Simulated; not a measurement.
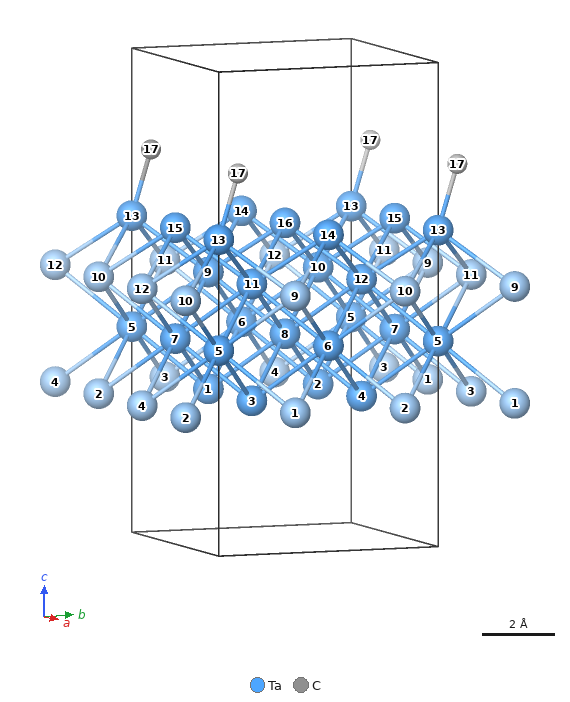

*The starting structure (ball-and-stick view of the cell of the calculation, with the vacuum cut short, seen slightly off an axis; neighbours outside the cell are drawn fainter; atoms are numbered from 1 in the order of the input). An atom can appear more than once, as a periodic image.*

Near neighbours in the periodic cell (some may lie outside the picture): Ta has 4 Ta at 2.78 to 2.87 Å; Ta has 8 Ta at 2.78 to 2.87 Å; Ta has 1 C at 1.99 Å and 4 Ta at 2.78 Å; C has 1 Ta at 1.99 Å.

## Geometry relaxation of Ta$_{16}$C (part 1 of 2)

The run: geometry relaxation of Ta$_{16}$C (slab, 17 atoms in the cell). Method and program: DFT PBE, scalar-relativistic, plane waves, PAW, PAW set soft_1, no spin polarisation.

The structure derives from an entry of the Crystallography Open Database. The input holds or restrains some coordinates. Forces given for the steps count only the free coordinates. Figures and captions count atoms from 1; the log counts them from 0 in places.

## Input
```yaml
crystal:
  lattice:
    - [6.6379342679, 0.0, 0.0]
    - [0.0, 6.6379342679, 0.0]
    - [0.0, 0.0, 20.2996559574]
  atoms:
    - { symbol: Ta, position: [0.25, 0.25, 0.1970476745] }
    - { symbol: Ta, position: [0.25, 0.75, 0.1970476745] }
    - { symbol: Ta, position: [0.75, 0.25, 0.1970476745] }
    - { symbol: Ta, position: [0.75, 0.75, 0.1970476745] }
    - { symbol: Ta, position: [0.0, 0.0, 0.278797019] }
    - { symbol: Ta, position: [0.0, 0.5, 0.278797019] }
    - { symbol: Ta, position: [0.5, 0.0, 0.278797019] }
    - { symbol: Ta, position: [0.5, 0.5, 0.278797019] }
    - { symbol: Ta, position: [0.25, 0.25, 0.3599139064] }
    - { symbol: Ta, position: [0.25, 0.75, 0.3599139064] }
    - { symbol: Ta, position: [0.75, 0.25, 0.3599139064] }
    - { symbol: Ta, position: [0.75, 0.75, 0.3599139064] }
    - { symbol: Ta, position: [0.0, 0.0, 0.4334879357] }
    - { symbol: Ta, position: [0.0, 0.5, 0.4334879357] }
    - { symbol: Ta, position: [0.5, 0.0, 0.4334879357] }
    - { symbol: Ta, position: [0.5, 0.5, 0.4334879357] }
    - { symbol: C, position: [0.0625, 0.0625, 0.5270855811] }
basis:
  ecutwfc: 420
kpoints:
  mp_grid: { grid: [4, 4, 1] }
hamiltonian:
  xc: pbe
  pseudopotentials: { kind: paw, paw: { folder: soft_1 } }
scf:
  occupations: { method: gaussian, width: 0.1 }
output:
  forces: true
  eigenvalues: true
relax:
  adjacent_minimum: "off"
  f_tol: 0.025
  max_steps: 16
  constraints:
    - { sites: [0, 1, 2, 3, 4, 5, 6, 7, 8, 9, 10, 11, 12, 13, 14, 15] }
    - { sites: [16], fix: xy }
efield:
  axis: 3
  dipole_correction: true
  ramp_width: 0.04
```

Machine: 8 threads of Arm Neoverse N1, 98 GiB of memory available, shared host.

Command:
```bash
dft run input.yaml --threads 8 --pin off --max-ram 22528MiB --backend cpu --events-out ev --progress --plain --runs-dir out
```

## What the program printed
```
Engine: dft, aarch64-unknown-linux-gnu
Pseudopotentials: kind: paw
Pseudopotential: Ta, paw, valence charge 13, recommended cutoff 420 eV (normal), [file]
Pseudopotential: C, paw, valence charge 4, recommended cutoff 420 eV (normal), [file]
Functional definition: PBE
  parameter kappa = 0.804
  parameter beta = 0.06672455060314922
  exchange = pbe_x(kappa = kappa, mu = beta*pi^2/3)
  correlation = pbe_c(beta = beta)
Crystal: 17 atoms, lattice volume = 894.447 Å³
Basis set: ecut = 420 eV, 17475 PW (Γ), exchange–correlation on 90×90×288 points (8 copies of the dense FFT grid, shifted against one another)
Bands: 128, of which v1, the nominal top of the filled ones, is band 106 counted from 1 (105 counted from 0)
Symmetry: 2 space group operations
Space group: Cm (ITA 8), of the structure as read, at distance tolerance 9.6e-5 Å
k-points: 7 of 16 (time reversal used)
Non-local potential: Ta, projectors of the file, l = 0: 3, l = 1: 2, l = 2: 2, l = 3: 1
Non-local potential: C, projectors of the file, l = 0: 2, l = 1: 2, l = 2: 1
PAW form: soft (Blöchl's): semilocal exchange-correlation on the pseudo side does not see the compensation charge
PAW one-centre angular grid: Ta, 590 points (default); XC on 64 Gauss nodes
PAW one-centre angular grid: C, 110 points (default); XC on 64 Gauss nodes
Initial density: superposition of atomic densities (neutral atoms: chi_scale 0, normalization atom)
Initial wavefunctions: pseudopotential atomic-orbital guess
Functional: x = pbe(κ = 0.804, μ = 0.2195149727645171), c = pbe(β = 0.06672455060314922)
SCF iter   1: F=—  HF=-159181.966254 eV  |F-HF|=—  |Δ(HF+E_count)|=         —  Δρ=5.18e-2  dr2=1.81e2  ethr=3.10e-3  p=0.000 e·Å  D=2.29e-6 V/Å  ΔV_dip=-0.00 eV  dr2_dipole=2.66e1  V_vac-E_F(+/−)=6.97/6.97 eV  ⟨swp⟩=9.4  Hψ=4516  notcnv=0
efield: sawtooth ramp at fractional position 0.8421 (placed from the atoms, in the widest stretch of the axis that holds none; the zero of the levels goes with the place), width 0.0400; the density the first Hamiltonian is built on has a dipole p = 0.000 e·Å; the dipole correction subtracts the counter field D = 2.29e-6 V/Å, which shifts the + side's vacuum level by -0.00 eV against the − side's; the planar-averaged density in the ramp window peaks in size at 2.4e-6 e/Å³
preconditioner: auto → LDOS  [metal: Δε(μ)=0.067 eV  Ē_g=4.318 eV  σ=0.100 eV  W_gap=0.35  n_scr=160 (ndim 8)  ℏωp=11.4 eV  f_vac=0.541  D(μ)=14.10/eV (n_scr^D=74)  β→1.0]
SCF iter   2: F=—  HF=-159190.249669 eV  |F-HF|=—  |Δ(HF+E_count)|=    8.28e0  Δρ=8.55e-2  dr2=6.33e2  ethr=3.10e-3  p=-0.987 e·Å  D=-2.00e-1 V/Å  ΔV_dip=4.05 eV  dr2_dipole=1.48e2  V_vac-E_F(+/−)=4.54/0.48 eV  ⟨swp⟩=8.1  Hψ=3012  notcnv=0  defer=85  recentre
SCF iter   3: F=—  HF=-159166.828019 eV  |F-HF|=—  |Δ(HF+E_count)|=    2.34e1  Δρ=2.24e-2  dr2=4.55e1  ethr=3.10e-3  p=-0.208 e·Å  D=-4.20e-2 V/Å  ΔV_dip=0.85 eV  dr2_dipole=7.42e0  V_vac-E_F(+/−)=5.88/5.02 eV  ⟨swp⟩=5.1  Hψ=2671  notcnv=0  defer=51
SCF iter   4: F=—  HF=-159163.893128 eV  |F-HF|=—  |Δ(HF+E_count)|=    2.93e0  Δρ=8.40e-3  dr2=2.42e0  ethr=3.10e-3  p=-0.392 e·Å  D=-7.93e-2 V/Å  ΔV_dip=1.61 eV  dr2_dipole=1.29e0  V_vac-E_F(+/−)=5.09/3.48 eV  ⟨swp⟩=3.4  Hψ=1519  notcnv=0  defer=59
SCF iter   5: F=—  HF=-159163.800154 eV  |F-HF|=—  |Δ(HF+E_count)|=   9.30e-2  Δρ=3.80e-3  dr2=8.93e-1  ethr=1.14e-3  p=-0.289 e·Å  D=-5.84e-2 V/Å  ΔV_dip=1.19 eV  dr2_dipole=2.11e-1  V_vac-E_F(+/−)=4.91/3.72 eV  ⟨swp⟩=2.0  Hψ=1180  notcnv=0  defer=59
SCF iter   6: F=—  HF=-159163.756657 eV  |F-HF|=—  |Δ(HF+E_count)|=   4.35e-2  Δρ=9.62e-4  dr2=7.67e-2  ethr=4.21e-4  p=-0.249 e·Å  D=-5.04e-2 V/Å  ΔV_dip=1.02 eV  dr2_dipole=1.75e-2  V_vac-E_F(+/−)=4.93/3.91 eV  ⟨swp⟩=2.0  Hψ=953  notcnv=0  defer=59
SCF iter   7: F=—  HF=-159163.753666 eV  |F-HF|=—  |Δ(HF+E_count)|=   2.99e-3  Δρ=3.82e-4  dr2=9.97e-3  ethr=3.62e-5  p=-0.238 e·Å  D=-4.82e-2 V/Å  ΔV_dip=0.98 eV  dr2_dipole=2.87e-3  V_vac-E_F(+/−)=4.94/3.96 eV  ⟨swp⟩=2.0  Hψ=1110  notcnv=0  defer=59
SCF iter   8: F=—  HF=-159163.753354 eV  |F-HF|=—  |Δ(HF+E_count)|=   3.12e-4  Δρ=1.16e-4  dr2=7.67e-4  ethr=4.70e-6  p=-0.231 e·Å  D=-4.68e-2 V/Å  ΔV_dip=0.95 eV  dr2_dipole=2.06e-4  V_vac-E_F(+/−)=4.94/3.99 eV  ⟨swp⟩=2.0  Hψ=1065  notcnv=0  defer=59
SCF iter   9: F=—  HF=-159163.753330 eV  |F-HF|=—  |Δ(HF+E_count)|=   2.45e-5  Δρ=2.91e-5  dr2=1.60e-5  ethr=3.62e-7  p=-0.228 e·Å  D=-4.62e-2 V/Å  ΔV_dip=0.94 eV  dr2_dipole=4.96e-7  V_vac-E_F(+/−)=4.94/4.00 eV  ⟨swp⟩=2.4  Hψ=1147  notcnv=0  defer=59
SCF iter  10: F=-159163.753333 eV  HF=-159163.753336 eV  |F-HF|=2.77e-6  |Δ(HF+E_count)|=   5.63e-6  Δρ=1.10e-5  dr2=4.44e-6  ethr=7.37e-9  p=-0.228 e·Å  D=-4.60e-2 V/Å  ΔV_dip=0.93 eV  dr2_dipole=1.03e-6  V_vac-E_F(+/−)=4.94/4.00 eV  ⟨swp⟩=19.7  Hψ=4865  notcnv=0
WARN: efield: at this solve's end the planar-averaged density reaches 1.02e-5 e/Å³ inside the ramp window [0.7928, 0.9313] (bound 1e-5 e/Å³), and -1.66e-6 e/Å³ on another of its planes; the window's nearer edge stands 5.39 Å from this solve's nearest atom along the axis. Its work functions, free energy, forces, stress, dipole, levels and responses can be off, and this figure does not tell by how much. A short vacuum, a low `basis.ecutwfc` or `basis.ecutrho_ratio` and negative occupations (`scf.occupations.method`) can put density there. See the manual's quickstart, § The vacuum guard
SCF 1 converged in 10 iterations: F = -159163.753333 eV  dr2 = 4.44e-6
  greatest PAW one-centre occupation: 0.999 electrons in one spin orbital (limit 2), on the Ta atom at site 6 (counted from 0), in its partial waves of l = 0
relax step   1: F+E_penalty+E_count = -159163.75333285 eV  Δ(F+E_penalty+E_count) = +0.000e0 eV  max|allowed force component| = 1.951e0 eV/Å  Δτ_max = 0.0000 Å  (10 SCF iters, dr2 threshold 1.56e-5 eV, accepted)
Initial density: handed on by an earlier stage of this run
Initial wavefunctions: those handed on with the density
iter 1 solved again at ethr=2.97e-4 eV; its pass at ethr=3.10e-3 eV (dr2=6.29e-1 eV) is discarded
SCF iter   1: F=—  HF=-159163.925896 eV  |F-HF|=—  |Δ(HF+E_count)|=         —  Δρ=4.08e-3  dr2=6.57e-1  ethr=2.97e-4  p=-0.228 e·Å  D=-4.60e-2 V/Å  ΔV_dip=0.93 eV  dr2_dipole=1.39e-1  V_vac-E_F(+/−)=4.97/4.03 eV  ⟨swp⟩=1.0  Hψ=2561  notcnv=0  defer=44
efield: sawtooth ramp at fractional position 0.8396 (placed anew in the vacuum of the place that an earlier solve handed on: the zero of the levels moves with the ramp), width 0.0400; the density the first Hamiltonian is built on has a dipole p = -0.228 e·Å; the dipole correction subtracts the counter field D = -4.60e-2 V/Å, which shifts the + side's vacuum level by +0.93 eV against the − side's; the planar-averaged density in the ramp window peaks in size at 9.7e-6 e/Å³
preconditioner: auto → LDOS  [metal: Δε(μ)=0.039 eV  Ē_g=3.381 eV  σ=0.100 eV  W_gap=0.21  n_scr=160 (ndim 8)  ℏωp=11.4 eV  f_vac=0.549  D(μ)=13.21/eV (n_scr^D=74)  β→1.0]
SCF iter   2: F=—  HF=-159163.881892 eV  |F-HF|=—  |Δ(HF+E_count)|=   4.40e-2  Δρ=1.59e-3  dr2=6.57e-2  ethr=2.97e-4  p=-0.213 e·Å  D=-4.31e-2 V/Å  ΔV_dip=0.88 eV  dr2_dipole=1.93e-2  V_vac-E_F(+/−)=4.88/4.00 eV  ⟨swp⟩=2.0  Hψ=1155  notcnv=0  defer=44
SCF iter   3: F=—  HF=-159163.879066 eV  |F-HF|=—  |Δ(HF+E_count)|=   2.83e-3  Δρ=5.64e-4  dr2=8.08e-3  ethr=3.10e-5  p=-0.207 e·Å  D=-4.18e-2 V/Å  ΔV_dip=0.85 eV  dr2_dipole=9.33e-4  V_vac-E_F(+/−)=4.86/4.01 eV  ⟨swp⟩=2.9  Hψ=1319  notcnv=0  defer=43
SCF iter   4: F=—  HF=-159163.878018 eV  |F-HF|=—  |Δ(HF+E_count)|=   1.05e-3  Δρ=1.39e-4  dr2=6.86e-4  ethr=3.81e-6  p=-0.204 e·Å  D=-4.12e-2 V/Å  ΔV_dip=0.84 eV  dr2_dipole=2.58e-5  V_vac-E_F(+/−)=4.85/4.01 eV  ⟨swp⟩=3.0  Hψ=1322  notcnv=0  defer=43
SCF iter   5: F=-159163.877992 eV  HF=-159163.878017 eV  |F-HF|=2.45e-5  |Δ(HF+E_count)|=   1.54e-6  Δρ=4.42e-5  dr2=5.00e-5  ethr=4.72e-8  p=-0.201 e·Å  D=-4.07e-2 V/Å  ΔV_dip=0.83 eV  dr2_dipole=2.13e-6  V_vac-E_F(+/−)=4.84/4.01 eV  ⟨swp⟩=13.9  Hψ=4418  notcnv=0
SCF 2 converged in 5 iterations: F = -159163.877992 eV  dr2 = 5.00e-5
relax step   2: F+E_penalty+E_count = -159163.87799238 eV  Δ(F+E_penalty+E_count) = -1.247e-1 eV  max|allowed force component| = 4.422e-1 eV/Å  Δτ_max = 0.0991 Å  (5 SCF iters, dr2 threshold 1.00e-4 eV, accepted)
SCF iter   1: F=—  HF=-159163.886067 eV  |F-HF|=—  |Δ(HF+E_count)|=         —  Δρ=9.99e-4  dr2=3.77e-2  ethr=1.91e-4  p=-0.201 e·Å  D=-4.07e-2 V/Å  ΔV_dip=0.83 eV  dr2_dipole=7.31e-3  V_vac-E_F(+/−)=4.84/4.02 eV  ⟨swp⟩=2.0  Hψ=1359  notcnv=0  defer=8
efield: sawtooth ramp at fractional position 0.8396 (handed on by an earlier solve), width 0.0400; the density the first Hamiltonian is built on has a dipole p = -0.201 e·Å; the dipole correction subtracts the counter field D = -4.07e-2 V/Å, which shifts the + side's vacuum level by +0.83 eV against the − side's; the planar-averaged density in the ramp window peaks in size at 9.5e-6 e/Å³
preconditioner: auto → LDOS  [metal: Δε(μ)=0.034 eV  Ē_g=3.376 eV  σ=0.100 eV  W_gap=0.19  n_scr=160 (ndim 8)  ℏωp=11.4 eV  f_vac=0.549  D(μ)=12.81/eV (n_scr^D=66)  β→1.0]
SCF iter   2: F=—  HF=-159163.883097 eV  |F-HF|=—  |Δ(HF+E_count)|=   2.97e-3  Δρ=3.57e-4  dr2=2.27e-3  ethr=1.78e-5  p=-0.196 e·Å  D=-3.97e-2 V/Å  ΔV_dip=0.81 eV  dr2_dipole=5.70e-4  V_vac-E_F(+/−)=4.82/4.01 eV  ⟨swp⟩=2.0  Hψ=1323  notcnv=0  defer=8
SCF iter   3: F=—  HF=-159163.882958 eV  |F-HF|=—  |Δ(HF+E_count)|=   1.39e-4  Δρ=1.44e-4  dr2=5.03e-4  ethr=1.07e-6  p=-0.195 e·Å  D=-3.94e-2 V/Å  ΔV_dip=0.80 eV  dr2_dipole=2.18e-5  V_vac-E_F(+/−)=4.81/4.01 eV  ⟨swp⟩=3.0  Hψ=1742  notcnv=0  defer=8
SCF iter   4: F=—  HF=-159163.882880 eV  |F-HF|=—  |Δ(HF+E_count)|=   7.80e-5  Δρ=3.44e-5  dr2=3.77e-5  ethr=2.37e-7  p=-0.194 e·Å  D=-3.92e-2 V/Å  ΔV_dip=0.80 eV  dr2_dipole=4.05e-7  V_vac-E_F(+/−)=4.81/4.01 eV  ⟨swp⟩=2.1  Hψ=1285  notcnv=0  defer=8
SCF iter   5: F=-159163.882883 eV  HF=-159163.882884 eV  |F-HF|=7.39e-7  |Δ(HF+E_count)|=   3.89e-6  Δρ=1.39e-5  dr2=3.44e-6  ethr=5.76e-9  p=-0.193 e·Å  D=-3.91e-2 V/Å  ΔV_dip=0.79 eV  dr2_dipole=1.18e-9  V_vac-E_F(+/−)=4.81/4.01 eV  ⟨swp⟩=12.4  Hψ=3876  notcnv=0
SCF 3 converged in 5 iterations: F = -159163.882883 eV  dr2 = 3.44e-6
relax step   3: F+E_penalty+E_count = -159163.88288299 eV  Δ(F+E_penalty+E_count) = -4.891e-3 eV  max|allowed force component| = 5.671e-2 eV/Å  Δτ_max = 0.0246 Å  (5 SCF iters, dr2 threshold 1.22e-5 eV, accepted)
SCF iter   1: F=—  HF=-159163.883098 eV  |F-HF|=—  |Δ(HF+E_count)|=         —  Δρ=1.09e-4  dr2=4.76e-4  ethr=2.12e-6  p=-0.193 e·Å  D=-3.91e-2 V/Å  ΔV_dip=0.79 eV  dr2_dipole=9.25e-5  V_vac-E_F(+/−)=4.80/4.01 eV  ⟨swp⟩=2.0  Hψ=1322  notcnv=0
efield: sawtooth ramp at fractional position 0.8396 (handed on by an earlier solve), width 0.0400; the density the first Hamiltonian is built on has a dipole p = -0.193 e·Å; the dipole correction subtracts the counter field D = -3.91e-2 V/Å, which shifts the + side's vacuum level by +0.79 eV against the − side's; the planar-averaged density in the ramp window peaks in size at 9.6e-6 e/Å³
preconditioner: auto → LDOS  [metal: Δε(μ)=0.027 eV  Ē_g=3.373 eV  σ=0.100 eV  W_gap=0.15  n_scr=160 (ndim 8)  ℏωp=11.4 eV  f_vac=0.549  D(μ)=12.85/eV (n_scr^D=66)  β→1.0]
SCF iter   2: F=—  HF=-159163.883059 eV  |F-HF|=—  |Δ(HF+E_count)|=   3.83e-5  Δρ=4.27e-5  dr2=3.28e-5  ethr=2.25e-7  p=-0.193 e·Å  D=-3.91e-2 V/Å  ΔV_dip=0.79 eV  dr2_dipole=6.25e-6  V_vac-E_F(+/−)=4.81/4.01 eV  ⟨swp⟩=2.0  Hψ=1323  notcnv=0
SCF iter   3: F=—  HF=-159163.882961 eV  |F-HF|=—  |Δ(HF+E_count)|=   9.85e-5  Δρ=1.36e-5  dr2=3.83e-6  ethr=1.55e-8  p=-0.194 e·Å  D=-3.92e-2 V/Å  ΔV_dip=0.79 eV  dr2_dipole=1.20e-7  V_vac-E_F(+/−)=4.81/4.01 eV  ⟨swp⟩=3.0  Hψ=1412  notcnv=0
SCF iter   4: F=—  HF=-159163.882961 eV  |F-HF|=—  |Δ(HF+E_count)|=   9.01e-8  Δρ=2.77e-6  dr2=2.18e-7  ethr=1.81e-9  p=-0.194 e·Å  D=-3.92e-2 V/Å  ΔV_dip=0.80 eV  dr2_dipole=8.22e-10  V_vac-E_F(+/−)=4.81/4.01 eV  ⟨swp⟩=2.6  Hψ=1366  notcnv=0
SCF iter   5: F=-159163.882961 eV  HF=-159163.882961 eV  |F-HF|=2.80e-8  |Δ(HF+E_count)|=   2.08e-7  Δρ=1.16e-6  dr2=2.10e-8  ethr=4.72e-11  p=-0.194 e·Å  D=-3.92e-2 V/Å  ΔV_dip=0.80 eV  dr2_dipole=6.25e-12  V_vac-E_F(+/−)=4.81/4.01 eV  ⟨swp⟩=8.9  Hψ=3394  notcnv=0
SCF 4 converged in 5 iterations: F = -159163.882961 eV  dr2 = 2.10e-8
relax step   4: F+E_penalty+E_count = -159163.88296082 eV  Δ(F+E_penalty+E_count) = -7.783e-5 eV  max|allowed force component| = 2.539e-4 eV/Å  Δτ_max = 0.0027 Å  (5 SCF iters, accepted)
```

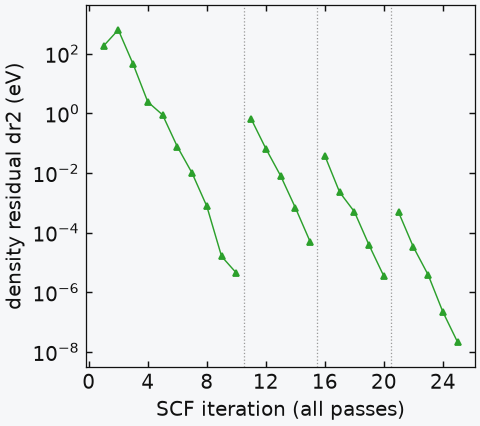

*Convergence of the self-consistent field: density residual dr2 against the SCF iteration. The dotted lines part the SCF passes of the relaxation: geometry steps, rejected trials and re-solves on a re-selected basis.*

The passes take 10, 5, 5 and 5 iterations.

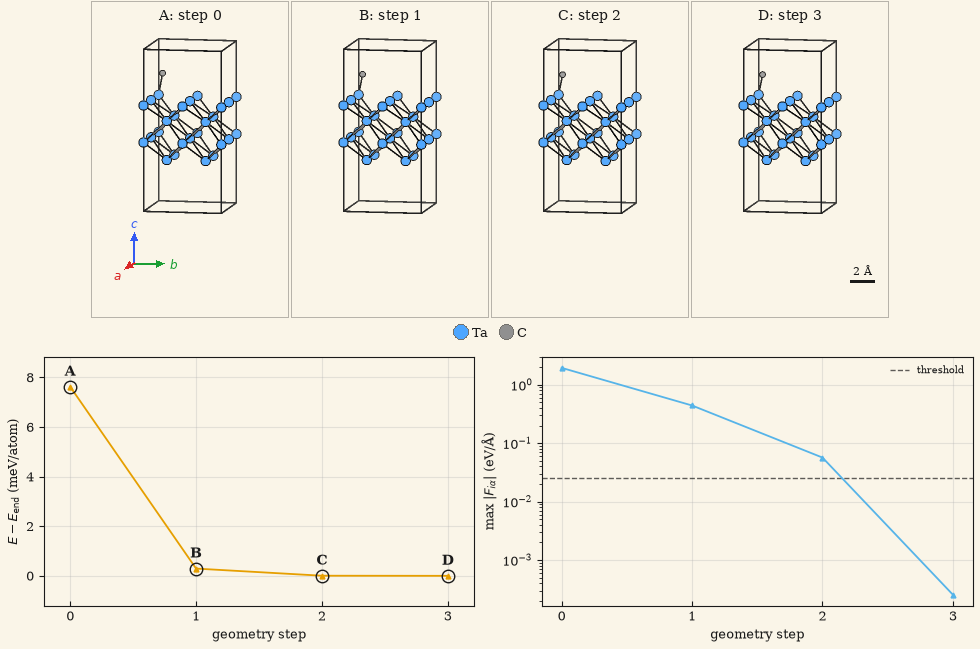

*Frames of the restrained relaxation (ball-and-stick view of the cell of the calculation, with the vacuum cut short, seen slightly off an axis) above the curves, on which the letters mark them (the first geometry is step 0 here and step 1 in the log).*

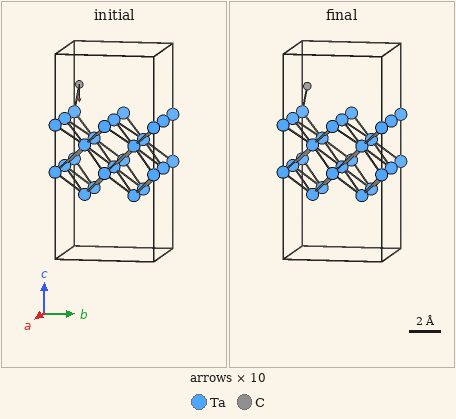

*Before (left) and after (right) the restrained relaxation, at one scale (ball-and-stick view of the cell of the calculation, with the vacuum cut short, seen slightly off an axis). The red arrows give the displacements, magnified 10 times.*

The atom that moves furthest is C17 (0.12 Å). Ta stays in place. The cell stays as it was. Distances before and after: Ta13–C17 1.989 → 1.873 Å. Over 3 geometry steps the energy falls by 7.6 meV per atom. The largest force component goes from 2 to 0.00025 eV/Å. (Atoms are counted from 1 in the order of the input.)

```
SCF converged after 5 iterations
Free energy (F): -159163.882961 eV
Harris-Foulkes:  -159163.882961 eV  (|F-HF|=2.80e-8)
Internal energy: -159163.818751 eV  (E = F + TS)
E sigma→0 (E₀):  -159163.850856 eV
Entropy (-TS):   -0.064210 eV (-3.777 meV/atom)
Fermi energy:    3.397273 eV
Dipole field:    D = -0.039178 V/Å  (p = -0.193660 e·Å, saw-weighted, corrected)
Work function:   Φ+ = 4.8071 eV   Φ− = 4.0117 eV
Levels:          The Fermi level and band energies are counted from a zero that moves with the ramp; work functions are not
--- Per-component energies (eV) ---
  E_band       = -4929.242114
  E_kinetic    = 6335.335346
  E_local      = -151803.191776  (includes V_loc(G=0)·N_el)
  E_nonlocal   = -150.234676
  E_hartree    = 73054.073567
  E_xc         = -5160.514174
  E_vxc        = -3760.377631  (∫ρ·V_xc dr)
  E_paw        = -132970.831322  (= ΣΔE_a)
  E_vpaw       = -1652.440029  (= ΣTr[D̂ρ^β])
  E_aug_tail   = 0.001494  (compensation charges beyond the density's cutoff)
  E_efield     = 0.003794  (sawtooth field / dipole correction)
  E_vefield    = -6.478381  (∫n·V_field dr)
  E_ewald      = 51531.538997
  E_smearing   = -0.064210  (= −TS)
  E_closure    = 0.000000  (closes the sum)
  Σ components = -159163.882961   (vs F -159163.882961, Δ=0.00e0)
```
